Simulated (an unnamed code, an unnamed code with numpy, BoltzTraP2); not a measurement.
# GaP: band edges, effective masses and transport, part 3 of 3

How do electrons and holes move in GaP? Find the band edges, their curvature and the transport coefficients against doping.

unnamed code; DFT LDA, scalar-relativistic, plane waves, PAW.

So far. Step 5 (Bands over the whole zone): The path shows an indirect gap of 1.38 eV (valence top at Γ, conduction bottom between Γ and X). The least direct gap is 1.88 eV. Step 8 (Effective masses): The refined gap is 1.382 eV, 49 meV under the value on the ground-state mesh, which misses an extremum. The valence top is threefold here, which spin–orbit coupling would split.

**9. Transport from the interpolated bands**

The bands are interpolated by star functions and summed on a fine mesh. With rigid bands and one relaxation time τ, the Seebeck coefficient is free of τ and the conductivities scale with it.

This step: DFT LDA, scalar-relativistic, plane waves, PAW (unnamed code with numpy post-processing).

Numbers from this step:

```yaml
hole_density_of_states_mass_at_300_k: 1.25 m_e, all valleys
electron_density_of_states_mass_at_300_k: 1.3 m_e, all valleys; rough where light
gap_used: 1.382 eV
```

Rigid bands, constant relaxation time; rows that the mesh does not resolve are left out; x, y and z agree. Transport, by row, the first 40 of 48 rows:

| T (K) | doping (cm^-3, + holes) | mu - E_VBM (eV) | S x (uV/K) | sigma/tau x (1/(Ω m s)) | kappa_e/tau x (W/(m K s)) | S² sigma/tau x (W/(m K² s)) | R_H, B along z (cm³/C) | Lorenz number (1e-8 V²/K²) | conductivity mass (m_e) | minority/majority carriers | mean S with tau ~ 1/DOS (uV/K) |
| --- | --- | --- | --- | --- | --- | --- | --- | --- | --- | --- | --- |
| 300 | -1.00e21 | 1.629 | -54.1 | 6.78e19 | 5.09e14 | 1.99e11 | -0.00375 | 2.5 | 0.415 | 1.50e-29 | -21.7 |
| 300 | -3.00e20 | 1.496 | -84 | 2.14e19 | 1.45e14 | 1.51e11 | -0.0155 | 2.25 | 0.394 | 8.80e-27 | -53.2 |
| 300 | -1.00e20 | 1.429 | -147.1 | 7.77e18 | 4.64e13 | 1.68e11 | -0.0505 | 1.99 | 0.363 | 3.40e-25 | -106.8 |
| 300 | -3.00e19 | 1.383 | -236.1 | 2.44e18 | 1.37e13 | 1.36e11 | -0.173 | 1.87 | 0.346 | 6.70e-24 | -186.8 |
| 300 | -1.00e19 | 1.35 | -325.8 | 8.29e17 | 4.54e12 | 8.80e10 | -0.523 | 1.82 | 0.34 | 7.20e-23 | -273.2 |
| 300 | -3.00e18 | 1.318 | -427.7 | 2.50e17 | 1.36e12 | 4.58e10 | -1.75 | 1.81 | 0.338 | 8.50e-22 | -373.9 |
| 300 | -1.00e18 | 1.289 | -521.9 | 8.36e16 | 4.52e11 | 2.28e10 | -5.25 | 1.8 | 0.337 | 7.80e-21 | -467.7 |
| 300 | -1.00e17 | 1.229 | -720.1 | 8.37e15 | 4.52e10 | 4.34e9 | -52.5 | 1.8 | 0.337 | 7.90e-19 | -665.7 |
| 300 | 1.00e17 | 0.1514 | 743.1 | 7.33e15 | 3.91e10 | 4.05e9 | 61.5 | 1.78 | 0.385 | 7.90e-19 | 680.6 |
| 300 | 1.00e18 | 0.0916 | 544.8 | 7.33e16 | 3.91e11 | 2.18e10 | 6.15 | 1.78 | 0.384 | 7.80e-21 | 482.8 |
| 300 | 3.00e18 | 0.0628 | 450.5 | 2.20e17 | 1.17e12 | 4.47e10 | 2.04 | 1.78 | 0.384 | 8.50e-22 | 389.5 |
| 300 | 1.00e19 | 0.0301 | 347.8 | 7.38e17 | 3.92e12 | 8.92e10 | 0.607 | 1.77 | 0.382 | 7.20e-23 | 290.2 |
| 300 | 3.00e19 | -0.0025 | 255.7 | 2.24e18 | 1.18e13 | 1.46e11 | 0.198 | 1.77 | 0.378 | 6.80e-24 | 206.8 |
| 300 | 1.00e20 | -0.0473 | 158.4 | 7.54e18 | 4.14e13 | 1.89e11 | 0.0564 | 1.83 | 0.374 | 3.60e-25 | 127.2 |
| 300 | 3.00e20 | -0.1135 | 82.8 | 2.19e19 | 1.40e14 | 1.50e11 | 0.0177 | 2.13 | 0.387 | 9.30e-27 | 57.7 |
| 300 | 1.00e21 | -0.2556 | 41.1 | 6.56e19 | 4.65e14 | 1.11e11 | 0.00492 | 2.36 | 0.429 | 1.10e-29 | 23.7 |
| 600 | -1.00e21 | 1.616 | -103.4 | 6.93e19 | 1.01e15 | 7.41e11 | -0.0039 | 2.44 | 0.407 | 3.00e-15 | -52.4 |
| 600 | -3.00e20 | 1.474 | -159.4 | 2.12e19 | 2.94e14 | 5.38e11 | -0.0146 | 2.32 | 0.399 | 1.50e-13 | -105 |
| 600 | -1.00e20 | 1.39 | -235.9 | 7.31e18 | 9.43e13 | 4.07e11 | -0.0466 | 2.15 | 0.385 | 2.30e-12 | -179.8 |
| 600 | -3.00e19 | 1.318 | -332.7 | 2.24e18 | 2.78e13 | 2.47e11 | -0.159 | 2.07 | 0.378 | 3.10e-11 | -274.8 |
| 600 | -1.00e19 | 1.258 | -425.3 | 7.50e17 | 9.22e12 | 1.36e11 | -0.481 | 2.05 | 0.376 | 3.00e-10 | -366.7 |
| 600 | -3.00e18 | 1.195 | -528.3 | 2.25e17 | 2.76e12 | 6.29e10 | -1.61 | 2.04 | 0.375 | 3.40e-9 | -469.5 |
| 600 | -1.00e18 | 1.138 | -622.7 | 7.52e16 | 9.20e11 | 2.92e10 | -4.83 | 2.04 | 0.375 | 3.10e-8 | -563.8 |
| 600 | -1.00e17 | 1.018 | -821.1 | 7.52e15 | 9.21e10 | 5.07e9 | -48.3 | 2.04 | 0.375 | 3.10e-6 | -762.1 |
| 600 | 1.00e17 | 0.3623 | 822.6 | 7.24e15 | 7.48e10 | 4.90e9 | 55.4 | 1.72 | 0.389 | 3.10e-6 | 777 |
| 600 | 1.00e18 | 0.2431 | 624.3 | 7.24e16 | 7.47e11 | 2.82e10 | 5.54 | 1.72 | 0.389 | 3.10e-8 | 578.7 |
| 600 | 3.00e18 | 0.186 | 529.7 | 2.17e17 | 2.24e12 | 6.10e10 | 1.85 | 1.72 | 0.389 | 3.40e-9 | 484.2 |
| 600 | 1.00e19 | 0.1227 | 426.2 | 7.24e17 | 7.50e12 | 1.32e11 | 0.553 | 1.73 | 0.389 | 3.00e-10 | 381.3 |
| 600 | 3.00e19 | 0.0629 | 332.4 | 2.17e18 | 2.27e13 | 2.40e11 | 0.183 | 1.74 | 0.39 | 3.10e-11 | 289 |
| 600 | 1.00e20 | -0.0095 | 231.8 | 7.19e18 | 7.79e13 | 3.86e11 | 0.054 | 1.81 | 0.392 | 2.30e-12 | 191.7 |
| 600 | 3.00e20 | -0.0948 | 147.3 | 2.10e19 | 2.48e14 | 4.56e11 | 0.0174 | 1.97 | 0.402 | 1.50e-13 | 110.4 |
| 600 | 1.00e21 | -0.2471 | 78.6 | 6.49e19 | 8.60e14 | 4.01e11 | 0.00489 | 2.21 | 0.434 | 2.30e-15 | 48.6 |
| 900 | -1.00e21 | 1.594 | -145.2 | 7.03e19 | 1.48e15 | 1.48e12 | -0.00399 | 2.34 | 0.401 | 2.50e-10 | -84.1 |
| 900 | -3.00e20 | 1.438 | -218.8 | 2.12e19 | 4.45e14 | 1.01e12 | -0.0141 | 2.34 | 0.399 | 6.30e-9 | -150.5 |
| 900 | -1.00e20 | 1.331 | -301.9 | 7.15e18 | 1.47e14 | 6.52e11 | -0.0437 | 2.28 | 0.394 | 7.40e-8 | -232.3 |
| 900 | -3.00e19 | 1.23 | -401.2 | 2.16e18 | 4.39e13 | 3.48e11 | -0.148 | 2.26 | 0.391 | 9.10e-7 | -331 |
| 900 | -1.00e19 | 1.143 | -494.5 | 7.22e17 | 1.46e13 | 1.77e11 | -0.446 | 2.25 | 0.39 | 8.40e-6 | -424.2 |
| 900 | -3.00e18 | 1.049 | -597.7 | 2.17e17 | 4.45e12 | 7.75e10 | -1.49 | 2.28 | 0.39 | 9.40e-5 | -527.2 |
| 900 | -1.00e18 | 0.9633 | -690.7 | 7.24e16 | 1.67e12 | 3.45e10 | -4.46 | 2.56 | 0.39 | 8.50e-4 | -620.3 |
| 900 | -1.00e17 | 0.7905 | -753.9 | 8.35e15 | 1.97e12 | 4.75e9 | -33.2 | 26.3 | - | 0.073 | -684.8 |

Mean of the diagonal. Seebeck coefficient against p-type doping:

| p-type doping (cm^-3) | 300 K (μV/K) | 600 K (μV/K) | 900 K (μV/K) |
| --- | --- | --- | --- |
| 1.0e17 | 743 | 823 | 727 |
| 1.0e18 | 545 | 624 | 673 |
| 3.0e18 | 450 | 530 | 580 |
| 1.0e19 | 348 | 426 | 476 |
| 3.0e19 | 256 | 332 | 382 |
| 1.0e20 | 158 | 232 | 281 |
| 3.0e20 | 82.8 | 147 | 193 |
| 1.0e21 | 41.1 | 78.6 | 112 |

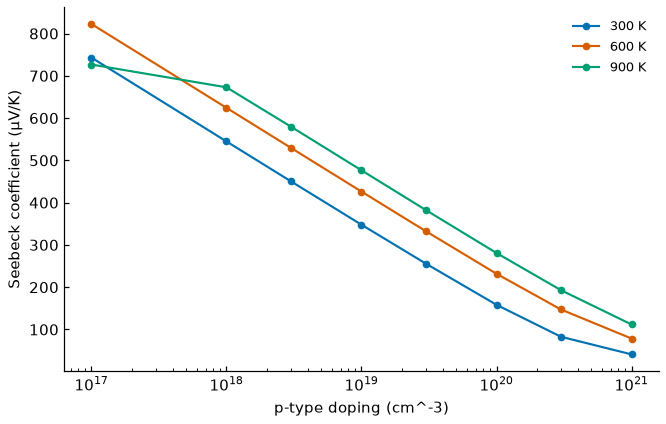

Seebeck coefficient against p-type doping.

Density of states against energy, zero at the valence-band maximum; read off at these points:

| energy (eV) | density of states (states/eV/cell) |
| --- | --- |
| -1.500 | 1.22 |
| -1.440 | 1.31 |
| -1.250 | 1.20 |
| -1.000 | 0.739 |
| -0.750 | 0.554 |
| -0.500 | 0.378 |
| -0.250 | 0.228 |
| 0.000 | 0.012 |
| 0.250 | 0 |
| 0.500 | 0 |
| 0.750 | 0 |
| 1.000 | 0 |
| 1.250 | 0 |
| 1.500 | 0.145 |
| 1.750 | 0.423 |
| 2.000 | 0.651 |
| 2.250 | 0.875 |
| 2.500 | 1.22 |
| 2.600 | 1.61 |
| 2.680 | 1.84 |
| 2.750 | 1.79 |

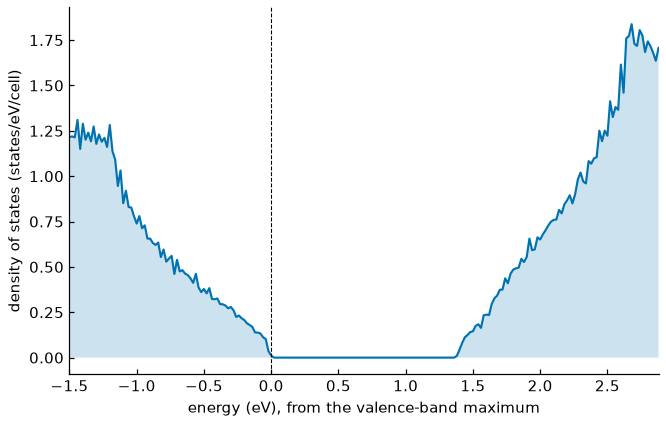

Density of states, plotted against energy.

Settings: bands on 22×22×22 points, 2036 star functions (5 a point), sums on 120×120×120; no shift of the gap.

The thermal density-of-states mass of electrons, 1.3 mₑ, agrees with 1.3 mₑ from the curvature and the valley count.

**10. BoltzTraP2**

BoltzTraP2 reads the same dense bands, as an independent check.

This step: DFT LDA, scalar-relativistic, plane waves, PAW; rigid bands, constant relaxation time (BoltzTraP2 26.3.1).

On the command line:

```sh
$ btp2 -vv -n 2 interpolate -m 3 -e -0.1 -E 0.1 boltztrap.boltztrap
$ btp2 -vv -n 2 integrate interpolation.bt2 300:801:250
```

Numbers of over 12 decimals in the logs are rounded to 6 here.

The log of the run:

```text
[... loader messages cut ...]
INFO    │ successfully loaded a VASP calculation
INFO    │ Fermi energy: 0.292393
INFO    │ Number of independent second-order linear response tensors: 1
INFO    │ Nvalence (before BANDANA) = 18.0
INFO    │ BANDANA output
INFO    │ 6 0.00938594 0.266861 True
INFO    │ 7 0.109964 0.266861 True
INFO    │ 8 0.133765 0.266861 True
INFO    │ 9 0.317927 0.430487 True
INFO    │ 10 0.327345 0.492471 True
INFO    │ Nvalence (after BANDANA chops off low and high lying bands) = 6.0
INFO    │ there are 328 irreducible k points in the input
INFO    │ 984 irreducible k points have been requested
INFO    │ 48 unique rotations
INFO    │ 47232 total k points in the sphere
INFO    │ 1189 irreducible k points have been generated
INFO    │ the interpolation took 0.901 s
INFO    │ about to save the results to <dir>
INFO    │ saving the results took 0.102 s
INFO    │ successfully loaded a BT2 calculation
INFO    │ Fermi energy: 0.292393
INFO    │ sucessfully loaded interpolation.bt2
INFO    │ rebuilding the bands took 0.717 s
INFO    │ computing the DOS took 0.537 s
INFO    │ smoothing the DOS took 0.00104 s
INFO    │ Temperatures: [300. 550. 800.]
INFO    │ Fermi level from DFT: 0.292393
INFO    │ Refined Fermi level: 0.292213
INFO    │ Intrinsic chemical potential for each T: [0.29221341 0.29221341 0.29221341]
INFO    │ Chemical potentials: [0.03295808 0.03343291 0.03390774 0.03438256 0.03485739 0.03533222
INFO    │  ...
INFO    │ computing the FD moments took 0.594 s
INFO    │ trace output file: interpolation.trace
INFO    │ conductivity/seebeck output file: interpolation.condtens
INFO    │ Hall coefficient output file: interpolation.halltens
INFO    │ JSON output file: interpolation.btj
```

The job ended after 8.5 s (2 threads of Arm Neoverse N1, shared host; peak memory 0.42 GiB).

Resolved: 1.6 or more steps of the interpolation mesh to the thermal or Fermi wavevector, and some 400 points in the thermal shell; interpolated between the rows of .condtens and .halltens to the stated doping; x, y and z agree. Transport, by row:

| T (K) | doping (cm^-3, + holes) | mu - E_VBM (eV) | S x (uV/K) | sigma/tau x (1/(Ω m s)) | kappa_e/tau x (W/(m K s)) | R_H xyz, B along z (cm³/C) | resolved by the mesh |
| --- | --- | --- | --- | --- | --- | --- | --- |
| 300 | -1.00e21 | 1.63 | -52.7 | 6.81e19 | 5.04e14 | -0.0038 | no |
| 300 | -3.00e20 | 1.496 | -85.6 | 2.16e19 | 1.43e14 | -0.0154 | no |
| 300 | -1.00e20 | 1.429 | -147.2 | 7.61e18 | 4.72e13 | -0.0522 | no |
| 300 | -3.00e19 | 1.382 | -233.5 | 2.40e18 | 1.39e13 | -0.179 | no |
| 300 | -1.00e19 | 1.349 | -323.8 | 8.08e17 | 4.50e12 | -0.545 | no |
| 300 | -1.00e18 | 1.287 | -520.9 | 8.08e16 | 4.40e11 | -5.52 | no |
| 300 | 1.00e18 | 0.0919 | 551.1 | 7.32e16 | 3.48e11 | 5.62 | no |
| 300 | 1.00e19 | 0.0302 | 352.9 | 7.46e17 | 3.48e12 | 0.559 | no |
| 300 | 3.00e19 | -0.0026 | 257.8 | 2.31e18 | 1.05e13 | 0.185 | no |
| 300 | 1.00e20 | -0.0472 | 149.4 | 7.96e18 | 3.93e13 | 0.0555 | no |
| 300 | 3.00e20 | -0.1139 | 85.2 | 2.03e19 | 1.56e14 | 0.0182 | no |
| 300 | 1.00e21 | -0.2554 | 35.1 | 6.45e19 | 4.82e14 | 0.00512 | no |
| 550 | -1.00e21 | 1.619 | -96.4 | 6.89e19 | 9.34e14 | -0.0039 | no |
| 550 | -3.00e20 | 1.479 | -147.8 | 2.12e19 | 2.68e14 | -0.0148 | no |
| 550 | -1.00e20 | 1.398 | -222.9 | 7.30e18 | 8.55e13 | -0.048 | yes |
| 550 | -3.00e19 | 1.33 | -318.7 | 2.23e18 | 2.52e13 | -0.165 | yes |
| 550 | -1.00e19 | 1.275 | -411 | 7.49e17 | 8.35e12 | -0.499 | yes |
| 550 | -1.00e18 | 1.164 | -608.3 | 7.51e16 | 8.29e11 | -5.02 | yes |
| 550 | 1.00e18 | 0.2161 | 612.3 | 7.37e16 | 6.89e11 | 5.47 | yes |
| 550 | 1.00e19 | 0.1056 | 414.1 | 7.37e17 | 6.96e12 | 0.546 | yes |
| 550 | 3.00e19 | 0.0504 | 320 | 2.21e18 | 2.12e13 | 0.182 | yes |
| 550 | 1.00e20 | -0.0174 | 219.2 | 7.30e18 | 7.43e13 | 0.0542 | yes |
| 550 | 3.00e20 | -0.0993 | 139.7 | 2.10e19 | 2.35e14 | 0.0174 | no |
| 550 | 1.00e21 | -0.2492 | 71.3 | 6.52e19 | 8.14e14 | 0.00487 | no |
| 800 | -1.00e21 | 1.602 | -132.5 | 7.00e19 | 1.33e15 | -0.00396 | yes |
| 800 | -3.00e20 | 1.452 | -200.9 | 2.11e19 | 3.97e14 | -0.0143 | yes |
| 800 | -1.00e20 | 1.353 | -281.9 | 7.15e18 | 1.30e14 | -0.0449 | yes |
| 800 | -3.00e19 | 1.261 | -380.4 | 2.16e18 | 3.86e13 | -0.153 | yes |
| 800 | -1.00e19 | 1.183 | -473.6 | 7.23e17 | 1.28e13 | -0.462 | yes |
| 800 | -1.00e18 | 1.023 | -671.1 | 7.24e16 | 1.29e12 | -4.63 | yes |
| 800 | 1.00e18 | 0.3559 | 658.5 | 7.11e16 | 1.01e12 | 5.31 | yes |
| 800 | 1.00e19 | 0.196 | 460.6 | 7.10e17 | 1.00e13 | 0.53 | yes |
| 800 | 3.00e19 | 0.1176 | 366.6 | 2.13e18 | 3.03e13 | 0.176 | yes |
| 800 | 1.00e20 | 0.0257 | 265.6 | 7.03e18 | 1.03e14 | 0.0525 | yes |
| 800 | 3.00e20 | -0.0749 | 179.6 | 2.06e19 | 3.17e14 | 0.0171 | no |
| 800 | 1.00e21 | -0.2379 | 100.9 | 6.44e19 | 1.10e15 | 0.00482 | yes |

**11. Summary of results**

* gap: 1.382 eV, indirect
* valence-band maximum: Γ
* conduction-band minimum: Γ–X at 0.86
* electron masses (mₑ): 0.221, 0.221, 1.11
* electron valleys: 6
* hole masses along [100], from the top branch down (mₑ): 0.357, 0.357, 0.111
* hole masses along [111], from the top branch down (mₑ): 0.847, 0.847, 0.0815
* Seebeck coefficient at 300 K, n-type 1e19 cm⁻³ (x, y, z): -326, -326, -326 µV/K
* Seebeck coefficient at 300 K, p-type 1e19 cm⁻³ (x, y, z): 348, 348, 348 µV/K

In words: GaP has an indirect gap of 1.38 eV at this level, from Γ to Γ–X at 0.86, with conductivity masses of 0.30 mₑ (from the curvature) for electrons and 0.38 mₑ (thermal average) for holes. The conduction valley is strongly anisotropic: its heaviest mass is 5.0 times its lightest. A second conduction valley lies only 0.219 eV higher and fills at high doping or temperature. The valence top is 3-fold degenerate, so holes have several branches whose masses depend on direction. Spin–orbit coupling, left out here, would split a branch off, which lowers the hole density of states and the p-type Seebeck coefficient. At 1e20 cm⁻³ and 300 K the power factor over τ is about equal for electrons and holes. Between 1e17 and 1e18 cm⁻³ the Seebeck coefficient of holes falls by 198 µV/K, the (k/e) ln 10 = 198 µV/K a decade of a non-degenerate gas. The Lorenz number goes from 1.78 there (1.86 for one parabolic band at constant τ) to 2.36 at 1e21 cm⁻³, near the degenerate limit of 2.44, in 1e-8 V²/K². The order of the valleys is fragile: by their volume potentials in LDA the L valley drops below the Γ–X at 0.86 valley at a volume change of about +4.5 %. Semilocal functionals usually give gaps that are too small, and light masses that are too light along with them. Spin–orbit coupling is left out, which can shift and split bands of the heavier elements.

[Launcher and loader lines and one remark on files are left out of these logs.]

[Logs are printed without paths, hosts, clocks, repeated set-up lines and the standing remarks that a program may print on its own settings, such as how far it seeks lower states.]

[Hosts, paths, dates, database ids (printed as entryN), source tags and the programs' standing remarks are cut or masked in the printed files.]
